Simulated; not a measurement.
# Direct or indirect: Ga2TeS sheet (P3m1)

```xyz
4
Lattice="3.8978 0.0000 0.0000 -1.9489 3.3756 0.0000 0.0000 0.0000 33.5519" Properties=species:S:1:pos:R:3 pbc="T T T"
Te    0.0000    0.0000    7.8986
Ga    1.9489    1.1252   11.7411
Ga    1.9489    1.1252    9.2717
S     0.0000    0.0000   12.6972
```

Method: PBE, independent particles, without spin-orbit coupling, line width 0.1 eV (Gaussian). The band structure gives a fundamental gap of 0.92 eV. The spectrum of vertical transitions near the edge:

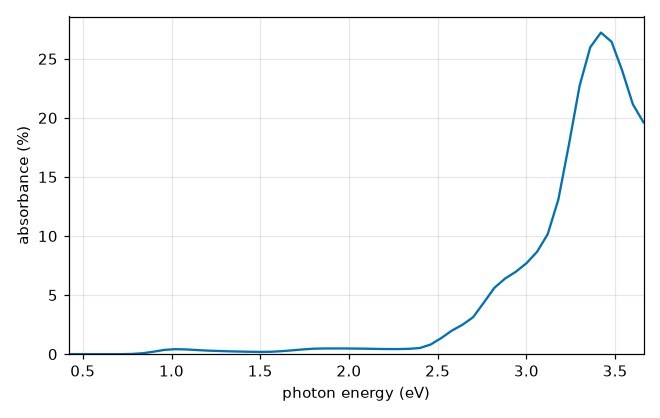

(1) Is the gap direct or indirect, and about where do vertical transitions set in?

## Answers

(1) Direct: the band path has its least direct gap at the fundamental one, 0.92 eV, and the curves rise from there. Lines are broadened by 0.1 eV, which spreads the edge. Along the first axis the transitions at the gap are weak, so the curve there climbs slowly.

Note: cells built here by substitution need not match a known phase.

What the underlying runs cost (PBE, Ga2TeS, 4 atoms, k-mesh 8×8×1, cutoff 420 eV), all on 4 threads of AMD EPYC 9R45 (Zen 5), shared host:

| run | dense mesh | wall time |
| --- | --- | --- |
| cell relaxation | – | 5.4 s |
| SCF and bands | – | 3.8 s |
| SCF and optical response | 15×15×1 | 29 s |

[Logs are printed without paths, hosts, clocks, repeated set-up lines and the standing remarks that a program may print on its own settings, such as how far it seeks lower states.]
